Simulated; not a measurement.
# CH₅ClMoN₂: molecular dynamics (part 1 of 2)

The run: molecular dynamics of CH₅ClMoN₂. Method and program: RKS revPBE-d3bjatm/def2-SVP.

The geometry comes from this level: PBE0-D4/def2-TZVP. Figures and captions count atoms from 1; the log counts them from 0 in places.

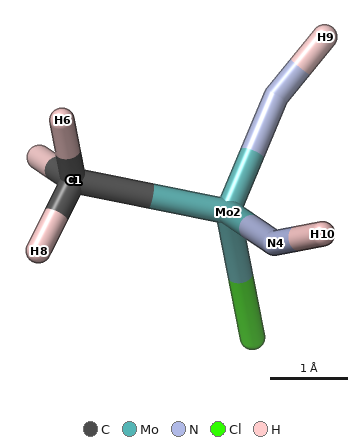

The structure as given in the input (stick view, seen at a tilt; atoms are numbered from 1 in the order of the input). Sticks mark near contacts. Bond lengths as drawn: Cl–Mo 2.28 Å, C–H 1.09 Å, C–Mo 2.10 Å, H–N 1.01 Å and Mo–N 1.72 Å.

### Input file
```yaml
crystal:
  periodic: [false, false, false]
  atoms:
    - {symbol: C, position_ang: [-1.361843, -0.503471, -0.438217]}
    - {symbol: Mo, position_ang: [0.356367, 0.553741, 0.146917]}
    - {symbol: N, position_ang: [0.745136, -0.121046, 1.678517]}
    - {symbol: N, position_ang: [1.529852, 0.099188, -1.022921]}
    - {symbol: Cl, position_ang: [0.035198, 2.812295, 0.237757]}
    - {symbol: H, position_ang: [-1.207607, -1.581363, -0.480053]}
    - {symbol: H, position_ang: [-2.148996, -0.280653, 0.288439]}
    - {symbol: H, position_ang: [-1.649252, -0.142398, -1.430312]}
    - {symbol: H, position_ang: [1.365371, -0.591847, 2.324651]}
    - {symbol: H, position_ang: [2.418772, -0.295647, -1.301779]}
basis:
  gaussian: {orbitals: def2-SVP}
hamiltonian: {xc: {name: revPBE}, dispersion: d3bjatm}
md: {timestep: 0.5 fs, n_steps: 30, ensemble: nvt_nose_hoover, temperature: 1500, initial_velocities: maxwell_boltzmann, seed: 941}
```

Hardware: 4 threads of Intel Xeon, 31 GiB of memory available, shared host.

Launched with:
```bash
dft run in.yaml --threads 4 --pin off --events-out ev --progress --plain --max-ram 10444MiB
```

### Output
```
Functional definition: revPBE
  name "revPBE"
  cite "Zhang & Yang, Phys. Rev. Lett. 80, 890 (1998) doi:10.1103/PhysRevLett.80.890"
  cite "Perdew, Burke & Ernzerhof, Phys. Rev. Lett. 77, 3865 (1996) doi:10.1103/PhysRevLett.77.3865"
  parameter kappa = 1.245
  parameter beta = 0.06672455060314922
  exchange = pbe_x(kappa = kappa, mu = beta*pi^2/3)
  correlation = pbe_c(beta = beta)
1290 factors; their error is unknown
mean field evaluation 1: about -18447.0445 eV, gradient 1.1e2 eV
mean field evaluation 2: about -18243.7517 eV, gradient 2.8e2 eV
mean field evaluation 4: about -18467.7390 eV, gradient 3.6e1 eV
mean field evaluation 8: about -18470.8249 eV, gradient 1.7e0 eV
mean field evaluation 16: about -18470.7776 eV, gradient 2.5e-2 eV
mean field -18470.77758727 eV, -678.7885563894 hartree, gradient 4.9e-5 eV, S^2 0.000000; 0 other end points of the search recorded, 0 dependent functions left out
the calculation of the forces begins
reference -18470.77767911 eV, -678.7885597647 hartree; 28, 28 occupied and 88, 88 virtual orbitals, 1290 factors
md step     0: t =     0.00 fs  T =  1500.0 K  F+E_penalty+E_count = -18471.43915559 eV  E_kin = 1.551120 eV  conserved = -18469.88803560 eV  (33 SCF iters)
these checks for a lower state are left out or cut short: starts, cluster_reference, orbital_swaps, neighbouring_geometries, increment
1290 factors; their error is unknown
mean field -18470.67999479 eV, -678.7849699319 hartree, gradient 2.0e-5 eV, S^2 0.000000; 0 other end points of the search recorded, 0 dependent functions left out
the calculation of the forces begins
reference -18470.68008691 eV, -678.7849733172 hartree; 28, 28 occupied and 88, 88 virtual orbitals, 1290 factors
md step     1: t =     0.50 fs  T =  1409.0 K  F+E_penalty+E_count = -18471.34248112 eV  E_kin = 1.456979 eV  conserved = -18469.88550218 eV  (34 SCF iters, 13 dispersion substeps)
[... from here on the SCF iterations and repeated set-up lines of each step are left out, up to the last step ...]
md step     2: t =     1.00 fs  T =  1220.0 K  F+E_penalty+E_count = -18471.14083631 eV  E_kin = 1.261620 eV  conserved = -18469.87922195 eV  (34 SCF iters, 13 dispersion substeps)
md step     3: t =     1.50 fs  T =  1023.5 K  F+E_penalty+E_count = -18470.93079500 eV  E_kin = 1.058396 eV  conserved = -18469.87241953 eV  (34 SCF iters, 13 dispersion substeps)
md step     4: t =     2.00 fs  T =   913.3 K  F+E_penalty+E_count = -18470.81412394 eV  E_kin = 0.944375 eV  conserved = -18469.86979842 eV  (35 SCF iters, 13 dispersion substeps)
md step     5: t =     2.50 fs  T =   925.9 K  F+E_penalty+E_count = -18470.83030067 eV  E_kin = 0.957502 eV  conserved = -18469.87289311 eV  (34 SCF iters, 13 dispersion substeps)
md step     6: t =     3.00 fs  T =  1021.4 K  F+E_penalty+E_count = -18470.93446534 eV  E_kin = 1.056190 eV  conserved = -18469.87843713 eV  (35 SCF iters, 13 dispersion substeps)
md step     7: t =     3.50 fs  T =  1122.2 K  F+E_penalty+E_count = -18471.04250450 eV  E_kin = 1.160469 eV  conserved = -18469.88228925 eV  (33 SCF iters, 13 dispersion substeps)
md step     8: t =     4.00 fs  T =  1168.8 K  F+E_penalty+E_count = -18471.09129950 eV  E_kin = 1.208653 eV  conserved = -18469.88301248 eV  (34 SCF iters, 13 dispersion substeps)
md step     9: t =     4.50 fs  T =  1143.1 K  F+E_penalty+E_count = -18471.06311009 eV  E_kin = 1.182038 eV  conserved = -18469.88156621 eV  (34 SCF iters, 13 dispersion substeps)
md step    10: t =     5.00 fs  T =  1059.5 K  F+E_penalty+E_count = -18470.97442397 eV  E_kin = 1.095584 eV  conserved = -18469.87946882 eV  (34 SCF iters, 13 dispersion substeps)
md step    11: t =     5.50 fs  T =   945.1 K  F+E_penalty+E_count = -18470.85422826 eV  E_kin = 0.977259 eV  conserved = -18469.87773684 eV  (34 SCF iters, 13 dispersion substeps)
md step    12: t =     6.00 fs  T =   824.4 K  F+E_penalty+E_count = -18470.72827800 eV  E_kin = 0.852457 eV  conserved = -18469.87672701 eV  (34 SCF iters, 13 dispersion substeps)
md step    13: t =     6.50 fs  T =   713.4 K  F+E_penalty+E_count = -18470.61294641 eV  E_kin = 0.737683 eV  conserved = -18469.87630875 eV  (35 SCF iters, 13 dispersion substeps)
md step    14: t =     7.00 fs  T =   620.6 K  F+E_penalty+E_count = -18470.51664982 eV  E_kin = 0.641782 eV  conserved = -18469.87605074 eV  (36 SCF iters, 13 dispersion substeps)
md step    15: t =     7.50 fs  T =   552.9 K  F+E_penalty+E_count = -18470.44587669 eV  E_kin = 0.571711 eV  conserved = -18469.87548888 eV  (36 SCF iters, 13 dispersion substeps)
md step    16: t =     8.00 fs  T =   520.6 K  F+E_penalty+E_count = -18470.41145039 eV  E_kin = 0.538332 eV  conserved = -18469.87458662 eV  (36 SCF iters, 13 dispersion substeps)
md step    17: t =     8.50 fs  T =   537.4 K  F+E_penalty+E_count = -18470.42818661 eV  E_kin = 0.555684 eV  conserved = -18469.87413139 eV  (36 SCF iters, 13 dispersion substeps)
md step    18: t =     9.00 fs  T =   608.6 K  F+E_penalty+E_count = -18470.50290549 eV  E_kin = 0.629381 eV  conserved = -18469.87534690 eV  (37 SCF iters, 13 dispersion substeps)
md step    19: t =     9.50 fs  T =   716.4 K  F+E_penalty+E_count = -18470.61735070 eV  E_kin = 0.740866 eV  conserved = -18469.87855221 eV  (35 SCF iters, 13 dispersion substeps)
md step    20: t =    10.00 fs  T =   817.2 K  F+E_penalty+E_count = -18470.72493261 eV  E_kin = 0.845019 eV  conserved = -18469.88228395 eV  (35 SCF iters, 13 dispersion substeps)
md step    21: t =    10.50 fs  T =   861.8 K  F+E_penalty+E_count = -18470.77273016 eV  E_kin = 0.891191 eV  conserved = -18469.88426226 eV  (35 SCF iters, 13 dispersion substeps)
md step    22: t =    11.00 fs  T =   826.0 K  F+E_penalty+E_count = -18470.73450978 eV  E_kin = 0.854184 eV  conserved = -18469.88342133 eV  (36 SCF iters, 13 dispersion substeps)
md step    23: t =    11.50 fs  T =   723.9 K  F+E_penalty+E_count = -18470.62590878 eV  E_kin = 0.748536 eV  conserved = -18469.88082951 eV  (36 SCF iters, 13 dispersion substeps)
md step    24: t =    12.00 fs  T =   594.7 K  F+E_penalty+E_count = -18470.48934895 eV  E_kin = 0.614985 eV  conserved = -18469.87814492 eV  (36 SCF iters, 13 dispersion substeps)
md step    25: t =    12.50 fs  T =   481.5 K  F+E_penalty+E_count = -18470.36971639 eV  E_kin = 0.497930 eV  conserved = -18469.87584836 eV  (36 SCF iters, 13 dispersion substeps)
md step    26: t =    13.00 fs  T =   419.5 K  F+E_penalty+E_count = -18470.30385215 eV  E_kin = 0.433780 eV  conserved = -18469.87438612 eV  (36 SCF iters, 13 dispersion substeps)
md step    27: t =    13.50 fs  T =   426.7 K  F+E_penalty+E_count = -18470.31167107 eV  E_kin = 0.441260 eV  conserved = -18469.87497740 eV  (37 SCF iters, 13 dispersion substeps)
md step    28: t =    14.00 fs  T =   491.4 K  F+E_penalty+E_count = -18470.38072789 eV  E_kin = 0.508121 eV  conserved = -18469.87746459 eV  (36 SCF iters, 13 dispersion substeps)
md step    29: t =    14.50 fs  T =   575.8 K  F+E_penalty+E_count = -18470.47008592 eV  E_kin = 0.595451 eV  conserved = -18469.87985055 eV  (37 SCF iters, 13 dispersion substeps)
these checks for a lower state are left out or cut short: starts, cluster_reference, orbital_swaps, neighbouring_geometries, increment
1290 factors; their error is unknown
mean field evaluation 256: about -18469.8763 eV, gradient 1.9e-4 eV
mean field -18469.87626045 eV, -678.7554332398 hartree, gradient 2.0e-5 eV, S^2 0.000000; 0 other end points of the search recorded, 0 dependent functions left out
the calculation of the forces begins
reference -18469.87635388 eV, -678.7554366733 hartree; 28, 28 occupied and 88, 88 virtual orbitals, 1290 factors
1290 factors; their error is unknown
mean field -18469.87626045 eV, -678.7554332398 hartree, gradient 5.2e-5 eV, S^2 0.000000; 1 other end points of the search recorded, 0 dependent functions left out
the calculation of the forces begins
reference -18469.87635388 eV, -678.7554366733 hartree; 28, 28 occupied and 88, 88 virtual orbitals, 1290 factors
md step    30: t =    15.00 fs  T =   641.9 K  F+E_penalty+E_count = -18470.53881960 eV  E_kin = 0.663822 eV  conserved = -18469.88064050 eV  (35 SCF iters, 13 dispersion substeps)
```

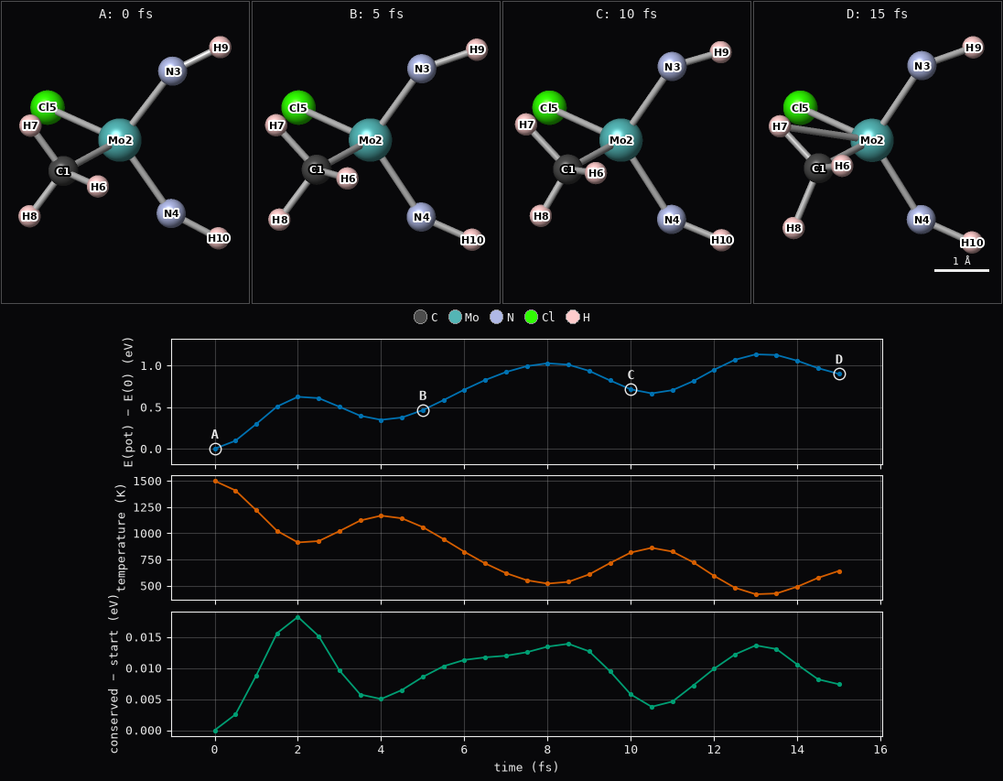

Frames of the molecular dynamics (ball-and-stick, seen at a tilt) above the curves, on which the letters mark them. The trajectory kept here has 31 frames over 15 fs. The temperature starts at 1500 K, ranges from 419 to 1500 K and averages 612 K over the second half. The potential energy ends 0.900 eV above its first value. The conserved quantity stays within 0.018 eV. After an unweighted best fit of the last frame on the first, the root-mean-square displacement is 0.24 Å.

```
Total energy: -18470.53891303 eV, -678.7797852729 hartree
Atom 0 at    -1.295384    -0.495461    -0.381939 Å, force    -0.356832     0.626359    -4.139204 eV/Å
Atom 1 at     0.349568     0.539216     0.143931 Å, force     2.131360    -0.863208    -0.173712 eV/Å
Atom 2 at     0.633696    -0.160016     1.778937 Å, force     3.038695     1.021715    -0.695059 eV/Å
Atom 3 at     1.566706     0.184984    -1.153851 Å, force    -0.700320    -0.422471     2.018412 eV/Å
Atom 4 at     0.047427     2.812428     0.239238 Å, force    -0.151233     0.283284     0.051298 eV/Å
Atom 5 at    -1.434254    -1.523071    -0.127974 Å, force     0.075353    -1.365228     0.316181 eV/Å
Atom 6 at    -1.966174     0.100129     0.212908 Å, force    -1.282615     0.708860     0.501792 eV/Å
Atom 7 at    -1.460257    -0.351561    -1.590747 Å, force     0.065422    -0.227230     2.693086 eV/Å
Atom 8 at     1.628165    -0.192756     2.267270 Å, force    -2.289734    -0.290218    -0.633373 eV/Å
Atom 9 at     2.472503    -0.292825    -1.374979 Å, force    -0.530095     0.528138     0.060579 eV/Å
Dipole moment:     0.181520    -0.420163    -0.023316 e Å
```

### Trajectory as extended XYZ (Å, eV, eV/Å), 31 frames, from step=0 to step=30
```
10
Properties=species:S:1:pos:R:3:forces:R:3 step=0 time_fs=0.0 energy=-18471.43916 temperature=1500.0
C    -1.3618   -0.5035   -0.4382    0.2072   0.1330   0.0711
Mo    0.3564    0.5537    0.1469   -0.8112   0.4425  -0.1996
N     0.7451   -0.1210    1.6785   -0.1230  -0.1855   0.5345
N     1.5299    0.0992   -1.0229    0.1889  -0.0981  -0.5384
Cl    0.0352    2.8123    0.2378   -0.0665   0.5772   0.0277
H    -1.2076   -1.5814   -0.4801    0.0705  -0.5895  -0.0270
H    -2.1490   -0.2807    0.2884   -0.3892   0.1053   0.3747
H    -1.6493   -0.1424   -1.4303   -0.1337   0.1765  -0.5043
H     1.3654   -0.5918    2.3247    0.4249  -0.3099   0.4879
H     2.4188   -0.2956   -1.3018    0.6321  -0.2516  -0.2267
10
Properties=species:S:1:pos:R:3:forces:R:3 step=1 time_fs=0.5 energy=-18471.34248 temperature=1409.0
C    -1.3564   -0.5070   -0.4329    0.0656   1.8060  -1.2355
Mo    0.3558    0.5534    0.1470   -0.6072   0.3073  -0.2280
N     0.7403   -0.1240    1.6840   -1.0353   0.5993  -0.6428
N     1.5322    0.1024   -1.0300    0.1131  -0.1019  -0.3245
Cl    0.0357    2.8118    0.2378   -0.0743   0.5706   0.0303
H    -1.2219   -1.5510   -0.4630    0.2632  -2.0101  -0.1068
H    -2.1342   -0.2629    0.2726   -0.8082   0.2457   0.7842
H    -1.6528   -0.1300   -1.4551    0.1827  -0.2180   0.4529
H     1.3697   -0.5607    2.2989    1.3705  -1.0056   1.4726
H     2.4222   -0.3020   -1.3015    0.5299  -0.1934  -0.2025
10
Properties=species:S:1:pos:R:3:forces:R:3 step=2 time_fs=1.0 energy=-18471.14084 temperature=1220.0
C    -1.3510   -0.5103   -0.4279   -0.0330   3.4580  -2.2738
Mo    0.3552    0.5531    0.1471   -0.4114   0.1725  -0.2660
N     0.7353   -0.1268    1.6894   -1.9303   1.2526  -1.6717
N     1.5347    0.1056   -1.0371    0.1004  -0.1345  -0.1318
Cl    0.0362    2.8113    0.2378   -0.0819   0.5647   0.0329
H    -1.2356   -1.5255   -0.4463    0.4182  -3.4801  -0.1615
H    -2.1213   -0.2445    0.2587   -1.1649   0.3888   1.1226
H    -1.6560   -0.1181   -1.4788    0.4299  -0.5419   1.1879
H     1.3773   -0.5319    2.2766    2.3026  -1.5729   2.3236
H     2.4269   -0.3088   -1.3016    0.3705  -0.1071  -0.1621
10
Properties=species:S:1:pos:R:3:forces:R:3 step=3 time_fs=1.5 energy=-18470.93080 temperature=1023.5
C    -1.3456   -0.5128   -0.4233   -0.1112   4.7884  -3.0237
Mo    0.3546    0.5529    0.1471   -0.2243   0.0444  -0.3194
N     0.7299   -0.1294    1.6945   -2.5122   1.6091  -2.2967
N     1.5371    0.1087   -1.0443    0.1315  -0.1881   0.0436
Cl    0.0368    2.8109    0.2378   -0.0894   0.5605   0.0356
H    -1.2483   -1.5083   -0.4299    0.4955  -4.6721  -0.1781
H    -2.1112   -0.2252    0.2475   -1.4018   0.5036   1.3434
H    -1.6581   -0.1074   -1.4996    0.6105  -0.7931   1.7124
H     1.3904   -0.5068    2.2599    2.9259  -1.8513   2.7957
H     2.4325   -0.3159   -1.3022    0.1754  -0.0013  -0.1128
10
Properties=species:S:1:pos:R:3:forces:R:3 step=4 time_fs=2.0 energy=-18470.81412 temperature=913.3
C    -1.3402   -0.5143   -0.4193   -0.2015   5.4650  -3.4893
Mo    0.3540    0.5526    0.1472   -0.0442  -0.0719  -0.3892
N     0.7241   -0.1317    1.6992   -2.5173   1.5900  -2.3598
N     1.5395    0.1119   -1.0514    0.1837  -0.2525   0.2068
Cl    0.0373    2.8105    0.2378   -0.0964   0.5585   0.0386
H    -1.2599   -1.5023   -0.4140    0.4746  -5.2178  -0.1593
H    -2.1044   -0.2046    0.2395   -1.4777   0.5589   1.4176
H    -1.6587   -0.0987   -1.5163    0.7344  -0.9783   2.0605
H     1.4105   -0.4862    2.2499    2.9759  -1.7649   2.7365
H     2.4386   -0.3229   -1.3030   -0.0316   0.1130  -0.0623
10
Properties=species:S:1:pos:R:3:forces:R:3 step=5 time_fs=2.5 energy=-18470.83030 temperature=925.9
C    -1.3348   -0.5148   -0.4160   -0.3451   5.3147  -3.6841
Mo    0.3534    0.5523    0.1472    0.1327  -0.1742  -0.4709
N     0.7179   -0.1338    1.7035   -1.8964   1.2653  -1.9162
N     1.5420    0.1149   -1.0585    0.2343  -0.3171   0.3626
Cl    0.0378    2.8101    0.2378   -0.1030   0.5588   0.0418
H    -1.2702   -1.5088   -0.3984    0.3735  -4.9148  -0.1271
H    -2.1012   -0.1828    0.2349   -1.3812   0.5332   1.3432
H    -1.6576   -0.0924   -1.5282    0.8121  -1.1071   2.2684
H     1.4377   -0.4699    2.2464    2.4008  -1.3838   2.1991
H     2.4445   -0.3297   -1.3039   -0.2277   0.2251  -0.0167
10
Properties=species:S:1:pos:R:3:forces:R:3 step=6 time_fs=3.0 energy=-18470.93446 temperature=1021.4
C    -1.3295   -0.5142   -0.4134   -0.5764   4.4544  -3.6353
Mo    0.3528    0.5520    0.1473    0.3099  -0.2635  -0.5557
N     0.7114   -0.1356    1.7075   -0.8468   0.8038  -1.1941
N     1.5445    0.1180   -1.0656    0.2637  -0.3724   0.5155
Cl    0.0383    2.8098    0.2378   -0.1090   0.5606   0.0449
H    -1.2797   -1.5270   -0.3832    0.2404  -3.8674  -0.1088
H    -2.1013   -0.1596    0.2335   -1.1344   0.4227   1.1452
H    -1.6545   -0.0886   -1.5345    0.8525  -1.1888   2.3653
H     1.4706   -0.4568    2.2482    1.3946  -0.8743   1.4038
H     2.4499   -0.3360   -1.3049   -0.3945   0.3250   0.0191
10
Properties=species:S:1:pos:R:3:forces:R:3 step=7 time_fs=3.5 energy=-18471.04251 temperature=1122.2
C    -1.3243   -0.5127   -0.4116   -0.9002   3.2132  -3.3884
Mo    0.3523    0.5517    0.1473    0.4894  -0.3435  -0.6339
N     0.7047   -0.1373    1.7113    0.3367   0.3634  -0.4419
N     1.5471    0.1209   -1.0725    0.2567  -0.4106   0.6696
Cl    0.0388    2.8095    0.2378   -0.1147   0.5630   0.0478
H    -1.2886   -1.5545   -0.3682    0.1229  -2.4111  -0.1195
H    -2.1041   -0.1355    0.2348   -0.7835   0.2417   0.8662
H    -1.6494   -0.0877   -1.5353    0.8615  -1.2303   2.3694
H     1.5070   -0.4458    2.2533    0.2497  -0.3907   0.5883
H     2.4544   -0.3415   -1.3059   -0.5186   0.4050   0.0424
10
Properties=species:S:1:pos:R:3:forces:R:3 step=8 time_fs=4.0 energy=-18471.09130 temperature=1168.8
C    -1.3193   -0.5105   -0.4105   -1.2847   1.9290  -2.9975
Mo    0.3517    0.5514    0.1473    0.6711  -0.4182  -0.6974
N     0.6980   -0.1389    1.7150    1.4234   0.0294   0.1822
N     1.5497    0.1238   -1.0794    0.2036  -0.4259   0.8272
Cl    0.0393    2.8093    0.2379   -0.1199   0.5647   0.0501
H    -1.2973   -1.5878   -0.3535    0.0459  -0.9053  -0.1567
H    -2.1088   -0.1108    0.2382   -0.3840   0.0161   0.5529
H    -1.6423   -0.0898   -1.5303    0.8408  -1.2349   2.2861
H     1.5439   -0.4358    2.2599   -0.8048  -0.0147  -0.0986
H     2.4576   -0.3460   -1.3068   -0.5913   0.4596   0.0518
10
Properties=species:S:1:pos:R:3:forces:R:3 step=9 time_fs=4.5 energy=-18471.06311 temperature=1143.1
C    -1.3146   -0.5080   -0.4099   -1.6771   0.8093  -2.5063
Mo    0.3511    0.5511    0.1473    0.8540  -0.4904  -0.7412
N     0.6916   -0.1406    1.7187    2.3021  -0.1796   0.6216
N     1.5524    0.1267   -1.0861    0.0989  -0.4146   0.9895
Cl    0.0397    2.8091    0.2379   -0.1248   0.5651   0.0517
H    -1.3058   -1.6232   -0.3392    0.0111   0.4138  -0.2088
H    -2.1144   -0.0860    0.2429    0.0137  -0.2253   0.2448
H    -1.6331   -0.0948   -1.5199    0.7889  -1.2014   2.1087
H     1.5788   -0.4258    2.2662   -1.6582   0.2380  -0.6074
H     2.4594   -0.3494   -1.3075   -0.6085   0.4852   0.0473
```

Cost: the run behind this (10 atoms in its input) took 22 s of wall time on 4 threads of Intel Xeon 6975P-C. The machine was shared, so the time is rough. The program was a development build.
